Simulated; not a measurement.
# The crystal structure of K₂PdCl₄

K₂PdCl₄ (space group P4/mmm, No. 123); a = 6.999 Å and c = 4.089 Å. This is the relaxed structure, by PBEsol.

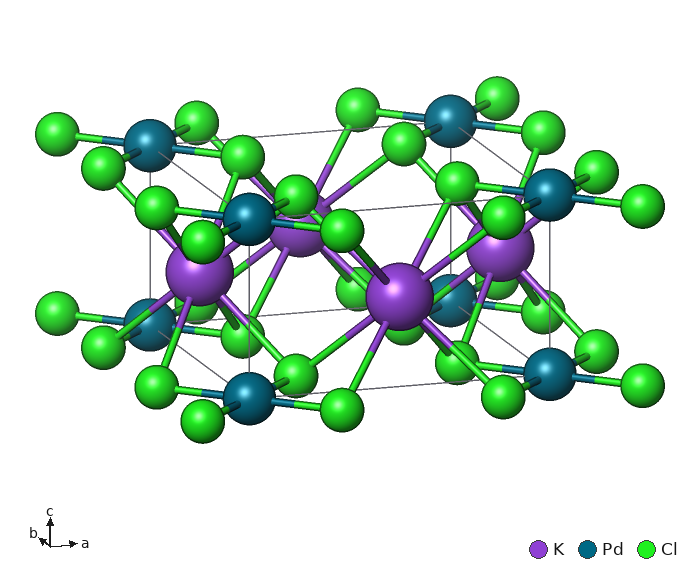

The frame is the conventional cell. Atoms beyond the cell are drawn where they complete the neighbours of those inside.

Around each K lie eight Cl, at the corners of a distorted cube, 3.21 Å away. Around each Pd lie four Cl, in a flat square, 2.29 Å away. The KCl₈ cubes share faces, edges and corners with one another. Each Cl is bound to four K and one Pd. The bonds link all atoms into one three-dimensional net.

With 1 formula unit in a cell of 200.3 Å³ the density is 2.71 g/cm³. The run says nothing on whether this crystal structure is the stable one.

Run time: 11 s on 4 threads of Arm Neoverse V1, shared host (cell relaxation, PBEsol, K2PdCl4, 7 atoms, k-mesh 4×4×7, cutoff 420 eV).
